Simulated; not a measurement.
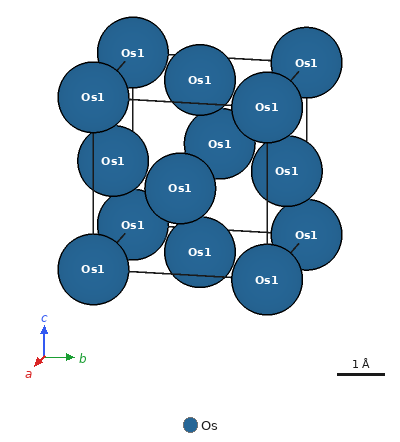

Fig. 1: The structure (spheres-only view of the cell 4 times as large as that of the calculation, set on its symmetry axes, seen slightly off an axis; atoms are numbered from 1 in the order of the input).

Field-gradient calculation, with input and output: Os

The run: field-gradient calculation of Os (Fm-3m, 1 atom in the cell). Method and program: DFT, PBE, all-electron PAW with datasets made for the crystal, scalar-relativistic, no spin polarisation.

The structure derives from an entry of the Crystallography Open Database. Its volume is 0.98 times that of the source entry. It belongs to a series of runs on one base structure; here: volume scaled by 0.98, crystal datasets. Figures and captions count atoms from 1; the log counts them from 0 in places.

Output:
```
hamiltonian.pseudopotentials.datasets: crystal makes datasets for this crystal and solves the spheres of its atoms anew in each pass: cutoff 300.0 eV, the density's 1200.0 eV; recipe 952df8265a89.33, for an error of 0.50 meV an atom under PBE, 0.5 meV for the cell; an energy difference from a run of another recipe may be off by several times the error for the cell, under r2SCAN by more, where some 0.1 meV an atom stays at smaller errors; Os in spheres of 1.365 Å, 8 of its electrons in bands, 22 on its site; only band paths and densities of states list, in semicore columns, the levels of the semicore shells that are solved separately: 4f of Os, 5s of Os, 5p of Os
Os: output.efg is read without spin–orbit coupling, which moves field gradients at and beside such atoms by some per cent and up to a factor of two; PAW files take it under magnetization.noncollinear and magnetization.spin_orbit
Engine: dft, aarch64-unknown-linux-gnu
Pseudopotentials: kind: all_electron
Pseudopotential: Os, paw, valence charge 30, recommended cutoff 300 eV (normal), crystal/all_electron/pbe/scalar/gaussian/Os, Koelling and Harmon's equation, gaussian nucleus
Functional definition: PBE
  parameter kappa = 0.804
  parameter beta = 0.06672455060314922
  exchange = pbe_x(kappa = kappa, mu = beta*pi^2/3)
  correlation = pbe_c(beta = beta)
Crystal: 1 atoms, lattice volume = 14.422 Å³
Basis set: ecut = 300 eV, 169 PW (Γ), exchange–correlation on 32×32×32 points (8 copies of the dense FFT grid, shifted against one another)
Bands: 8, of which v1, the nominal top of the filled ones, is band 4 counted from 1 (3 counted from 0)
Symmetry: 48 space group operations
Space group: Fm-3m (ITA 225), of the structure as read, at distance tolerance 2.4e-5 Å
k-points: 104 of 2744
Non-local potential: Os, projectors of the file, l = 0: 1, l = 1: 1, l = 2: 2
PAW form: soft (Blöchl's): semilocal exchange-correlation on the pseudo side does not see the compensation charge
PAW one-centre angular grid: Os, 590 points (default); XC on its mesh's 1815 points in the sphere
Initial density: superposition of atomic densities (neutral atoms: chi_scale 0, normalization atom)
Initial wavefunctions: pseudopotential atomic-orbital guess
Functional: x = pbe(κ = 0.804, μ = 0.2195149727645171), c = pbe(β = 0.06672455060314922)
iter 1 solved again at ethr=3.16e-2 eV; its pass at ethr=1.00e-1 eV (dr2=2.53e0 eV) is discarded
SCF iter   1: F=—  HF=-469426.535930 eV  |F-HF|=—  |Δ(HF+E_count)|=         —  Δρ=1.35e-1  dr2=2.61e0  ethr=3.16e-2  ⟨swp⟩=2.1  Hψ=5043  notcnv=0
preconditioner: auto → none  [metal: Δε(μ)=0.001 eV  Ē_g=11.683 eV  σ=0.050 eV  W_gap=0.01  n_scr=0 (ndim 8)  ℏωp=27.7 eV  f_vac=0.000  D(μ)=1.12/eV (n_scr^D=14)]
iter 2 solved again at ethr=8.97e-4 eV; its pass at ethr=3.16e-2 eV (dr2=7.17e-2 eV) is discarded
SCF iter   2: F=—  HF=-469425.816160 eV  |F-HF|=—  |Δ(HF+E_count)|=   7.20e-1  Δρ=2.33e-2  dr2=7.02e-2  ethr=8.97e-4  ⟨swp⟩=3.2  Hψ=3558  notcnv=0  defer=11
SCF iter   3: F=—  HF=-469425.775487 eV  |F-HF|=—  |Δ(HF+E_count)|=   4.07e-2  Δρ=5.42e-3  dr2=2.95e-3  ethr=8.78e-4  ⟨swp⟩=2.3  Hψ=1705  notcnv=0  defer=7
SCF iter   4: F=—  HF=-469425.770757 eV  |F-HF|=—  |Δ(HF+E_count)|=   4.73e-3  Δρ=5.69e-4  dr2=1.37e-5  ethr=3.69e-5  ⟨swp⟩=2.1  Hψ=2097  notcnv=0  defer=4
SCF iter   5: F=—  HF=-469425.771057 eV  |F-HF|=—  |Δ(HF+E_count)|=   3.00e-4  Δρ=1.46e-4  dr2=8.49e-7  ethr=1.71e-7  ⟨swp⟩=3.0  Hψ=2367  notcnv=0
SCF iter   6: F=—  HF=-469425.771058 eV  |F-HF|=—  |Δ(HF+E_count)|=   2.97e-7  Δρ=3.97e-5  dr2=5.43e-8  ethr=1.06e-8  ⟨swp⟩=2.0  Hψ=1273  notcnv=0
SCF iter   7: F=-469425.771058 eV  HF=-469425.771058 eV  |F-HF|=7.57e-10  |Δ(HF+E_count)|=   8.42e-8  Δρ=3.71e-6  dr2=1.88e-9  ethr=6.78e-10  ⟨swp⟩=2.1  Hψ=1281  notcnv=0
SCF 1 converged in 7 iterations: F = -469425.771062 eV  dr2 = 1.88e-9
  Residual-converged pass: ⟨swp⟩=3.2  Hψ=1701  notcnv=0  max |occ|·‖R‖ = 3.5e-6 eV (tolerance 3.7e-6 eV)  dr2=1.61e-9  dr2_onsite=4.65e-10  max |Δocc| = 8.8e-11
  greatest PAW one-centre occupation: 0.566 electrons in one spin orbital (limit 2), on the Os atom at site 0 (counted from 0), in its partial waves of l = 2
SCF converged after 7 iterations
Free energy (F): -469425.771062 eV
Harris-Foulkes:  -469425.771062 eV  (|F-HF|=7.57e-10)
Internal energy: -469425.760723 eV  (E = F + TS)
E sigma→0 (E₀):  -469425.765892 eV
Entropy (-TS):   -0.010338 eV (-10.338 meV/atom)
Past the cutoff: the bands carry plane waves up to 1.75 times it, of which those up to 1.5 times it add -0.000217 eV an atom, each by itself; the spheres take 0.000152 eV an atom off the energy for waves past 1.75 times it
By the cutoff:   a pressure is off by up to 0.006 GPa (1.2 times the spheres' own share and the shells' term, over an atom's volume, and 0.004 GPa: a bound that held against runs at twice the plane waves)
Past the cutoffs: a stress includes 0.0022 GPa for waves and charges beyond them, in addition to the slope of what the spheres take
In the spheres:  the bands' charges fall short by 1.0e-6 e at most (sound up to 1e-3), those of shells solved beside the bands by 7.1e-8 e (sound up to 5e-4)
Fermi energy:    31.436289 eV
--- Per-component energies (eV) ---
  E_band       = 221.756591
  E_kinetic    = 154.569851
  E_local      = -3991.916154  (includes V_loc(G=0)·N_el)
  E_nonlocal   = 78.957795
  E_hartree    = 2236.533847
  E_xc         = -104.958171
  E_vxc        = -110.705330  (∫ρ·V_xc dr)
  E_paw        = -480839.795475  (= ΣΔE_a)
  E_vpaw       = -21111.985814  (= ΣTr[D̂ρ^β])
  E_ewald      = -7688.925078
  E_smearing   = -0.010338  (= −TS)
  E_closure    = 20729.772662  (closes the sum)
  Σ components = -469425.771062   (vs F -469425.771062, Δ=0.00e0)
  The terms above E_closure are by the made datasets' own strengths, without shells solved beside the bands.
--- Forces (eV/Å), atoms counted from 1 ---
  atom   1  Os     0.00000000     0.00000000    -0.00000000
  max |Σ_I F_I| component: 3.12e-31 eV/Å
--- Stress (GPa, compression-positive) ---
       -2.097714       0.000000      -0.000000
        0.000000      -2.097714      -0.000000
        0.000000      -0.000000      -2.097714
  P = ⅓ Tr σ = -2.0977 GPa (-20.977 kbar)
  It holds what live shells' own plane waves past their cutoff add
--- PAW observables at the nuclei: V_zz in 10²¹ V/m², potentials from the cell's mean, atoms counted from 1 ---
  atom   1  Os V_zz =    +0.000000   η = 0.0000   by run symmetry: forbidden
            electrostatic potential = -15468.853505 V   contact ρ = 10306063.472524 e/Å³
--- Band table (eV; the first three rows and the last of 104) ---
  k-point 0: bands = ["20.9159", "28.6098", "28.6098", "28.6098", "31.5338", "31.5338", "44.8436"]
  k-point 1: bands = ["21.1484", "28.4698", "28.7128", "28.7128", "31.4589", "31.4589", "45.2677"]
  k-point 2: bands = ["21.8018", "28.1492", "28.9512", "28.9512", "31.3370", "31.3370", "46.3110"]
  k-point 103: bands = ["25.7803", "26.7989", "28.2179", "30.9020", "34.5186", "40.5549", "40.6595"]
```

This output came from the following input.

Input file:
```yaml
crystal:
  lattice:
    - [0.0, 1.9319459154, 1.9319459154]
    - [1.9319459154, 0.0, 1.9319459154]
    - [1.9319459154, 1.9319459154, 0.0]
  atoms:
    - { symbol: Os, position: [0.0, 0.0, 0.0] }
kpoints:
  mp_grid: { grid: [14, 14, 14] }
scf:
  occupations: { method: fermi_dirac, width: 0.05 }
hamiltonian:
  xc: pbe
  pseudopotentials: { kind: all_electron, datasets: crystal }
output:
  forces: true
  stress: true
  eigenvalues: true
  efg: { contact_densities: true }
```

Launched with:
```bash
dft run input.yaml --threads 1 --pin off --max-ram 3072MiB --backend cpu --events-out ev --progress --plain --runs-dir out
```

Key numbers:

| quantity | value |
| --- | --- |
| outcome | converged |
| space group (tolerance 0.01 Å) | Fm-3m (225) |
| electrons in bands (core shells apart) | 8 |
| free energy | −469425.7711 eV |
| Fermi energy | 31.436 eV |
| pressure | −2.10 GPa |
| field gradient V_zz (10²¹ V/m²) | zero at all sites |
| largest force (length of the vector) | under 0.001 eV/Å |
| hardware | 1 thread of Arm Neoverse V1, 24 GiB of memory available, shared host |
| wall time | 6.8 s |
| peak memory | 0.41 GiB |

Remarks:

Warnings of the run: the field gradients leave out spin–orbit coupling. Spin–orbit coupling is left out, which matters for Os.
